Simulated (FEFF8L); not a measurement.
# Ta₃Sb: extended fine structure at the Sb K edge

Ta₃Sb (space group Pm3̄n, No. 223); a = 5.265 Å. The EXAFS of the Sb atoms was computed with FEFF from the structure: scattering paths within 6.1 Å, amplitude factor 0.9. Left: the oscillations, weighted by k². Right: the size of their Fourier transform over k from 3 to 14.5 1/Å. Ticks at the foot mark the neighbours' distances.

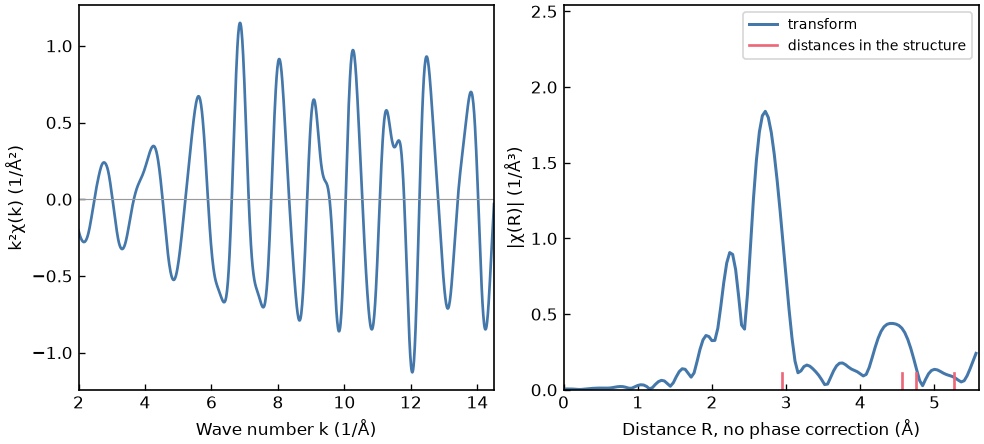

The nearest neighbours are 12 Ta at 2.94 Å, eight Sb at 4.56 Å, 12 Ta at 4.75 Å and six Sb at 5.26 Å. The transform's peaks needn't stand at these distances: no phase correction is made, shells interfere, scattering over several neighbours adds peaks of its own, and a heavy neighbour alone can give two peaks. The highest peak lies at 2.72 Å. The damping is that of 150 K in a Debye model with an assumed Debye temperature of 190 K. One Debye temperature serves for all pairs, so stiff bonds are damped too much and soft ones too little.

Measured cost: 4.7 s on 1 thread of Arm Neoverse V2, shared host (FEFF8L, EXAFS paths, Ta3Sb, core hole full).
